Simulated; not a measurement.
# Magnetic order in a calculation of EuMg₂

EuMg₂ in the cubic space group Fd3̄m. Collinear spins, LDA+U. Arrows show the moments; their direction in space is only a way to draw them. Other atoms are drawn small. Thin lines mark a cell that repeats in the calculation.

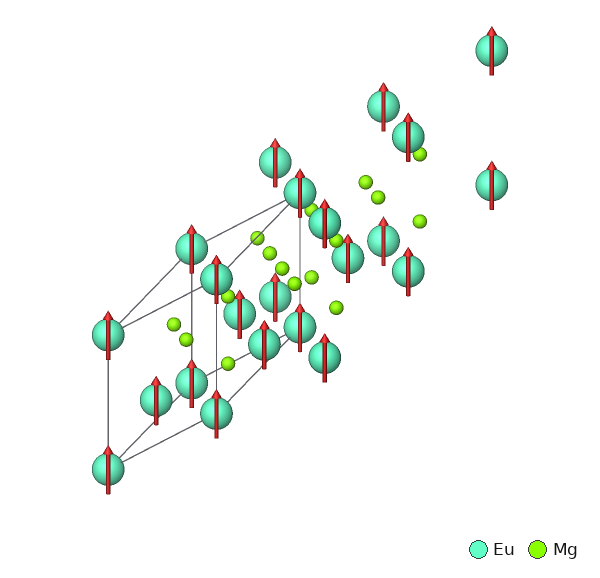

The Eu atoms carry 7.06 μB each, as the program attributes them to the atoms. All Eu moments point the same way: the order is ferromagnetic. Whether this order is the lowest in energy takes runs of other orders to tell.

Cost of the run (SCF and magnetic anisotropy, from a saved state, LDA+U, spin-polarised, EuMg2, 6 atoms, k-mesh 10×10×10, cutoff 420 eV): 1.8 min of wall time on 4 threads of Arm Neoverse V2, shared host. The earlier runs whose files it reads are not counted.
